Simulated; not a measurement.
Elastic-constant calculation of MgTl (part 1 of 2)

- system: MgTl (2 atoms in the cell)
- method: DFT LDA, scalar-relativistic, plane waves, PAW, no spin polarisation

The structure derives from an entry of the Crystallography Open Database. It belongs to a series of runs on one base structure; here: elastic constants, atoms relaxed.

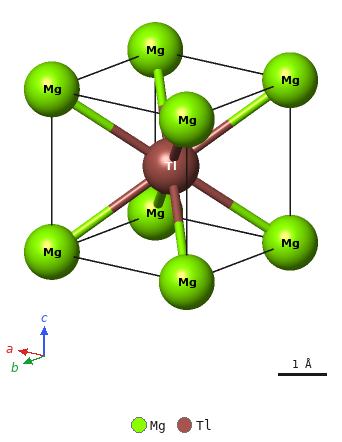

Fig. 1: The input geometry (ball-and-stick view of the cell of the calculation, seen at an oblique angle). An atom can appear more than once, as a periodic image.

Key numbers:

| quantity | value |
| --- | --- |
| outcome | converged |
| space group (tolerance 0.01 Å) | Pm-3m (221) |
| electrons treated | 23 |
| free energy | −13048.4422 eV |
| Fermi energy | 9.725 eV |
| gap on the k-point mesh | none (metallic) |
| pressure | 0.00 GPa |
| bulk modulus (Hill) | 43.8 GPa |
| shear modulus (Hill) | −2.7 GPa |
| largest force (length of the vector) | under 0.001 eV/Å |
| elastic stability | unstable |
| hardware | 1 thread of Arm Neoverse N1, 24 GiB of memory available, shared host |
| wall time | 1.7 min |
| peak memory | 0.47 GiB |

Remarks:

Results for this metal are sensitive to the k-point mesh. Spin–orbit coupling is left out, which matters for Tl.

Input file:
```yaml
crystal:
  lattice:
    - [3.569695206, 0.0, 0.0]
    - [0.0, 3.569695206, 0.0]
    - [0.0, 0.0, 3.569695206]
  atoms:
    - { symbol: Mg, position: [0.0, 0.0, 0.0] }
    - { symbol: Tl, position: [0.5, 0.5, 0.5] }
basis:
  ecutwfc: 420
kpoints:
  mp_grid: { grid: [12, 12, 12] }
hamiltonian:
  xc: lda
scf:
  occupations: { method: fermi_dirac, width: 0.15 }
output:
  forces: true
  stress: true
  eigenvalues: true
elastic:
  mode: relaxed_ion
  amplitude: 0.005
```

Launched with:
```bash
dft run input.yaml --threads 1 --pin off --max-ram 3072MiB --backend cpu --events-out ev --progress --plain --runs-dir out
```

Log:
```
band count auto-derived: 17 (N_el = 23.0; filled up to band 12; 16 by the electrons, moments and atoms)
Engine: dft, aarch64-unknown-linux-gnu
Pseudopotentials: kind: paw
Pseudopotential: Mg, paw, valence charge 10, recommended cutoff 420 eV (normal), Mg.paw
Pseudopotential: Tl, paw, valence charge 13, recommended cutoff 420 eV (normal), Tl.paw
Functional definition: SPW92
  exchange = slater_x
  correlation = pw_c
Crystal: 2 atoms, lattice volume = 45.488 Å³
Basis set: ecut = 420 eV, 895 PW (Γ)
Bands: 17, of which v1, the nominal top of the filled ones, is band 12 counted from 1 (11 counted from 0)
Symmetry: 48 space group operations
Space group: Pm-3m (ITA 221), of the structure as read, at distance tolerance 3.6e-5 Å
k-points: 84 of 1728
Non-local potential: Mg, projectors of the file, l = 0: 3, l = 1: 2, l = 2: 1
Non-local potential: Tl, projectors of the file, l = 0: 2, l = 1: 2, l = 2: 2, l = 3: 1
PAW form: soft (Blöchl's): semilocal exchange-correlation on the pseudo side does not see the compensation charge
PAW frozen core: Mg, regenerated for the run's functional, and the local potential with it (the file was generated under x = pbe(κ = 0.804, μ = 0.2195149727645171), c = pbe(β = 0.06672455060314922))
PAW frozen core: Tl, regenerated for the run's functional, and the local potential with it (the file was generated under x = pbe(κ = 0.804, μ = 0.2195149727645171), c = pbe(β = 0.06672455060314922))
PAW one-centre angular grid: Mg, 110 points (default); XC on 64 Gauss nodes
PAW one-centre angular grid: Tl, 590 points (default); XC on 64 Gauss nodes
Initial density: superposition of atomic densities (neutral atoms: chi_scale 0, normalization atom), corrected by the library's trained network
Initial wavefunctions: pseudopotential atomic-orbital guess
Functional: x = slater, c = lda
SCF iter   1: F=—  HF=-13048.451968 eV  |F-HF|=—  |Δ(HF+E_count)|=         —  Δρ=6.36e-3  dr2=1.36e-2  ethr=1.77e-3  ⟨swp⟩=5.2  Hψ=7014  notcnv=0
preconditioner: auto → none  [metal: Δε(μ)=0.082 eV  Ē_g=14.613 eV  σ=0.150 eV  W_gap=0.13  n_scr=6 (ndim 8)  ℏωp=21.3 eV  f_vac=0.000  D(μ)=0.73/eV (n_scr^D=0)  sad-step TF]
SCF iter   2: F=—  HF=-13048.444084 eV  |F-HF|=—  |Δ(HF+E_count)|=   7.88e-3  Δρ=2.86e-3  dr2=3.98e-3  ethr=5.90e-5  ⟨swp⟩=2.3  Hψ=2624  notcnv=0
SCF iter   3: F=—  HF=-13048.442261 eV  |F-HF|=—  |Δ(HF+E_count)|=   1.82e-3  Δρ=3.54e-4  dr2=5.36e-5  ethr=1.73e-5  ⟨swp⟩=2.0  Hψ=2279  notcnv=0
SCF iter   4: F=—  HF=-13048.442248 eV  |F-HF|=—  |Δ(HF+E_count)|=   1.32e-5  Δρ=7.15e-5  dr2=1.25e-6  ethr=2.33e-7  ⟨swp⟩=2.0  Hψ=2413  notcnv=0
SCF iter   5: F=—  HF=-13048.442246 eV  |F-HF|=—  |Δ(HF+E_count)|=   1.60e-6  Δρ=1.39e-5  dr2=8.35e-8  ethr=5.44e-9  ⟨swp⟩=2.0  Hψ=2174  notcnv=0
SCF iter   6: F=—  HF=-13048.442246 eV  |F-HF|=—  |Δ(HF+E_count)|=   5.72e-8  Δρ=5.58e-6  dr2=2.88e-8  ethr=3.63e-10  ⟨swp⟩=2.0  Hψ=2399  notcnv=0
SCF iter   7: F=—  HF=-13048.442246 eV  |F-HF|=—  |Δ(HF+E_count)|=   1.18e-8  Δρ=9.65e-7  dr2=9.23e-10  ethr=1.25e-10  ⟨swp⟩=2.0  Hψ=1988  notcnv=0
SCF iter   8: F=—  HF=-13048.442246 eV  |F-HF|=—  |Δ(HF+E_count)|=  4.37e-10  Δρ=7.88e-8  dr2=5.10e-12  ethr=4.01e-12  ⟨swp⟩=2.1  Hψ=1953  notcnv=0
SCF iter   9: F=-13048.442246 eV  HF=-13048.442246 eV  |F-HF|=0.00e0  |Δ(HF+E_count)|=  5.46e-12  Δρ=3.51e-9  dr2=2.56e-15  ethr=1.00e-12  ⟨swp⟩=3.3  Hψ=5801  notcnv=0
SCF 1 converged in 9 iterations: F = -13048.442246 eV  dr2 = 2.56e-15
  greatest PAW one-centre occupation: 1.000 electrons in one spin orbital (limit 2), on the Mg atom at site 0 (counted from 0), in its partial waves of l = 0
Crystal: 2 atoms, lattice volume = 45.033 Å³
Symmetry: 16 space group operations
k-points: 196 of 1728
Initial density: handed on by an earlier stage of this run
Initial wavefunctions: those handed on with the density
iter 1 solved again at ethr=6.89e-7 eV; its pass at ethr=3.10e-3 eV (dr2=1.58e-4 eV) is discarded
SCF iter   1: F=—  HF=-13048.441716 eV  |F-HF|=—  |Δ(HF+E_count)|=         —  Δρ=4.79e-4  dr2=1.38e-4  ethr=6.89e-7  ⟨swp⟩=2.2  Hψ=20587  notcnv=0  defer=3
preconditioner: auto → none  [metal: Δε(μ)=0.038 eV  Ē_g=14.616 eV  σ=0.150 eV  W_gap=0.06  n_scr=6 (ndim 8)  ℏωp=21.4 eV  f_vac=0.000  D(μ)=0.73/eV (n_scr^D=0)]
SCF iter   2: F=—  HF=-13048.441667 eV  |F-HF|=—  |Δ(HF+E_count)|=   4.95e-5  Δρ=1.94e-4  dr2=8.97e-6  ethr=6.02e-7  ⟨swp⟩=2.0  Hψ=4787  notcnv=0  defer=3
SCF iter   3: F=—  HF=-13048.441668 eV  |F-HF|=—  |Δ(HF+E_count)|=   1.91e-6  Δρ=8.35e-5  dr2=1.71e-6  ethr=3.90e-8  ⟨swp⟩=2.4  Hψ=4773  notcnv=0  defer=3
SCF iter   4: F=—  HF=-13048.441665 eV  |F-HF|=—  |Δ(HF+E_count)|=   3.13e-6  Δρ=2.36e-5  dr2=1.41e-7  ethr=7.43e-9  ⟨swp⟩=1.0  Hψ=3313  notcnv=0  defer=3
SCF iter   5: F=—  HF=-13048.441665 eV  |F-HF|=—  |Δ(HF+E_count)|=   1.80e-8  Δρ=3.19e-6  dr2=2.41e-9  ethr=6.11e-10  ⟨swp⟩=1.2  Hψ=3434  notcnv=0  defer=3
SCF iter   6: F=—  HF=-13048.441665 eV  |F-HF|=—  |Δ(HF+E_count)|=  4.66e-10  Δρ=2.28e-7  dr2=1.26e-11  ethr=1.05e-11  ⟨swp⟩=2.7  Hψ=4839  notcnv=0  defer=3
SCF iter   7: F=-13048.441665 eV  HF=-13048.441665 eV  |F-HF|=1.82e-12  |Δ(HF+E_count)|=  7.28e-12  Δρ=1.70e-8  dr2=7.61e-14  ethr=1.00e-12  ⟨swp⟩=3.5  Hψ=13834  notcnv=0
SCF 2 converged in 7 iterations: F = -13048.441665 eV  dr2 = 7.61e-14
Crystal: 2 atoms, lattice volume = 45.943 Å³
Basis set: ecut = 420 eV, 897 PW (Γ)
iter 1 solved again at ethr=9.52e-10 eV; its pass at ethr=3.10e-3 eV (dr2=2.19e-7 eV) is discarded
SCF iter   1: F=—  HF=-13048.441674 eV  |F-HF|=—  |Δ(HF+E_count)|=         —  Δρ=3.45e-5  dr2=2.58e-7  ethr=9.52e-10  ⟨swp⟩=2.8  Hψ=19499  notcnv=0  defer=2
preconditioner: auto → none  [metal: Δε(μ)=0.048 eV  Ē_g=14.514 eV  σ=0.150 eV  W_gap=0.08  n_scr=6 (ndim 8)  ℏωp=21.2 eV  f_vac=0.000  D(μ)=0.74/eV (n_scr^D=0)]
SCF iter   2: F=—  HF=-13048.441674 eV  |F-HF|=—  |Δ(HF+E_count)|=   1.37e-7  Δρ=1.72e-5  dr2=3.26e-8  ethr=9.52e-10  ⟨swp⟩=2.0  Hψ=4613  notcnv=0  defer=2
SCF iter   3: F=—  HF=-13048.441674 eV  |F-HF|=—  |Δ(HF+E_count)|=   6.05e-8  Δρ=5.03e-6  dr2=3.11e-9  ethr=1.42e-10  ⟨swp⟩=2.2  Hψ=4693  notcnv=0  defer=2
SCF iter   4: F=—  HF=-13048.441674 eV  |F-HF|=—  |Δ(HF+E_count)|=   6.33e-9  Δρ=9.32e-7  dr2=8.92e-11  ethr=1.35e-11  ⟨swp⟩=2.0  Hψ=4618  notcnv=0  defer=2
SCF iter   5: F=—  HF=-13048.441674 eV  |F-HF|=—  |Δ(HF+E_count)|=  2.29e-10  Δρ=8.79e-8  dr2=6.22e-13  ethr=3.88e-13 (applied; sched 1.00e-12)  ⟨swp⟩=2.6  Hψ=4855  notcnv=0  defer=2
SCF iter   6: F=-13048.441674 eV  HF=-13048.441674 eV  |F-HF|=7.28e-12  |Δ(HF+E_count)|=  9.09e-12  Δρ=5.36e-9  dr2=6.55e-15  ethr=1.00e-12  ⟨swp⟩=4.1  Hψ=11023  notcnv=0
SCF 3 converged in 6 iterations: F = -13048.441674 eV  dr2 = 6.55e-15
Crystal: 2 atoms, lattice volume = 45.715 Å³
SCF iter   1: F=—  HF=-13048.442105 eV  |F-HF|=—  |Δ(HF+E_count)|=         —  Δρ=3.23e-6  dr2=1.15e-10  ethr=1.00e-12  ⟨swp⟩=9.1  Hψ=23483  notcnv=0
preconditioner: auto → none  [metal: Δε(μ)=0.023 eV  Ē_g=14.542 eV  σ=0.150 eV  W_gap=0.04  n_scr=6 (ndim 8)  ℏωp=21.3 eV  f_vac=0.000  D(μ)=0.74/eV (n_scr^D=0)]
SCF iter   2: F=—  HF=-13048.442105 eV  |F-HF|=—  |Δ(HF+E_count)|=   2.86e-9  Δρ=1.62e-6  dr2=2.68e-11  ethr=5.00e-13 (applied; sched 1.00e-12)  ⟨swp⟩=1.0  Hψ=4900  notcnv=0  defer=2
SCF iter   3: F=—  HF=-13048.442105 eV  |F-HF|=—  |Δ(HF+E_count)|=  9.62e-10  Δρ=5.60e-8  dr2=2.53e-13  ethr=1.17e-13 (applied; sched 1.00e-12)  ⟨swp⟩=1.0  Hψ=3313  notcnv=0  defer=11
SCF iter   4: F=-13048.442105 eV  HF=-13048.442105 eV  |F-HF|=3.64e-12  |Δ(HF+E_count)|=    0.00e0  Δρ=6.35e-9  dr2=1.60e-14  ethr=1.00e-12  ⟨swp⟩=4.0  Hψ=10204  notcnv=0
SCF 4 converged in 4 iterations: F = -13048.442105 eV  dr2 = 1.60e-14
Crystal: 2 atoms, lattice volume = 45.260 Å³
SCF iter   1: F=—  HF=-13048.442102 eV  |F-HF|=—  |Δ(HF+E_count)|=         —  Δρ=8.13e-6  dr2=6.33e-10  ethr=1.00e-12  ⟨swp⟩=9.3  Hψ=23439  notcnv=0
preconditioner: auto → none  [metal: Δε(μ)=0.009 eV  Ē_g=14.600 eV  σ=0.150 eV  W_gap=0.01  n_scr=6 (ndim 8)  ℏωp=21.4 eV  f_vac=0.000  D(μ)=0.73/eV (n_scr^D=0)]
SCF iter   2: F=—  HF=-13048.442102 eV  |F-HF|=—  |Δ(HF+E_count)|=   1.88e-8  Δρ=4.06e-6  dr2=1.56e-10  ethr=1.00e-12  ⟨swp⟩=1.0  Hψ=4900  notcnv=0
SCF iter   3: F=—  HF=-13048.442102 eV  |F-HF|=—  |Δ(HF+E_count)|=   6.28e-9  Δρ=4.62e-8  dr2=6.55e-13  ethr=6.77e-13 (applied; sched 1.00e-12)  ⟨swp⟩=1.0  Hψ=3314  notcnv=0
SCF iter   4: F=-13048.442102 eV  HF=-13048.442102 eV  |F-HF|=1.82e-12  |Δ(HF+E_count)|=    0.00e0  Δρ=7.31e-9  dr2=2.48e-14  ethr=1.00e-12  ⟨swp⟩=4.3  Hψ=10271  notcnv=0
SCF 5 converged in 4 iterations: F = -13048.442102 eV  dr2 = 2.48e-14
Crystal: 2 atoms, lattice volume = 45.487 Å³
Symmetry: 8 space group operations
k-points: 301 of 1728
iter 1 solved again at ethr=2.02e-7 eV; its pass at ethr=3.10e-3 eV (dr2=4.65e-5 eV) is discarded
SCF iter   1: F=—  HF=-13048.442139 eV  |F-HF|=—  |Δ(HF+E_count)|=         —  Δρ=3.22e-4  dr2=4.99e-5  ethr=2.02e-7  ⟨swp⟩=2.2  Hψ=31588  notcnv=0  defer=1
preconditioner: auto → none  [metal: Δε(μ)=0.014 eV  Ē_g=14.572 eV  σ=0.150 eV  W_gap=0.02  n_scr=6 (ndim 8)  ℏωp=21.3 eV  f_vac=0.000  D(μ)=0.73/eV (n_scr^D=0)]
SCF iter   2: F=—  HF=-13048.442131 eV  |F-HF|=—  |Δ(HF+E_count)|=   7.88e-6  Δρ=1.48e-4  dr2=9.41e-6  ethr=2.02e-7  ⟨swp⟩=1.0  Hψ=5095  notcnv=0  defer=1
SCF iter   3: F=—  HF=-13048.442131 eV  |F-HF|=—  |Δ(HF+E_count)|=   3.31e-7  Δρ=9.37e-6  dr2=1.91e-8  ethr=4.09e-8  ⟨swp⟩=1.0  Hψ=5096  notcnv=0  defer=1
SCF iter   4: F=—  HF=-13048.442129 eV  |F-HF|=—  |Δ(HF+E_count)|=   1.97e-6  Δρ=2.62e-6  dr2=3.98e-9  ethr=8.29e-11  ⟨swp⟩=2.0  Hψ=7438  notcnv=0  defer=1
SCF iter   5: F=—  HF=-13048.442129 eV  |F-HF|=—  |Δ(HF+E_count)|=   1.67e-9  Δρ=2.56e-7  dr2=1.54e-11  ethr=1.73e-11  ⟨swp⟩=2.0  Hψ=7363  notcnv=0  defer=1
SCF iter   6: F=—  HF=-13048.442129 eV  |F-HF|=—  |Δ(HF+E_count)|=  5.46e-12  Δρ=6.08e-8  dr2=1.09e-12  ethr=6.68e-14 (applied; sched 1.00e-12)  ⟨swp⟩=2.5  Hψ=8811  notcnv=0  defer=22
SCF iter   7: F=-13048.442129 eV  HF=-13048.442129 eV  |F-HF|=1.82e-12  |Δ(HF+E_count)|=  5.46e-12  Δρ=8.76e-9  dr2=2.29e-14  ethr=1.00e-12  ⟨swp⟩=4.0  Hψ=15679  notcnv=0
SCF 6 converged in 7 iterations: F = -13048.442129 eV  dr2 = 2.29e-14
iter 1 solved again at ethr=2.29e-10 eV; its pass at ethr=3.10e-3 eV (dr2=5.28e-8 eV) is discarded
```
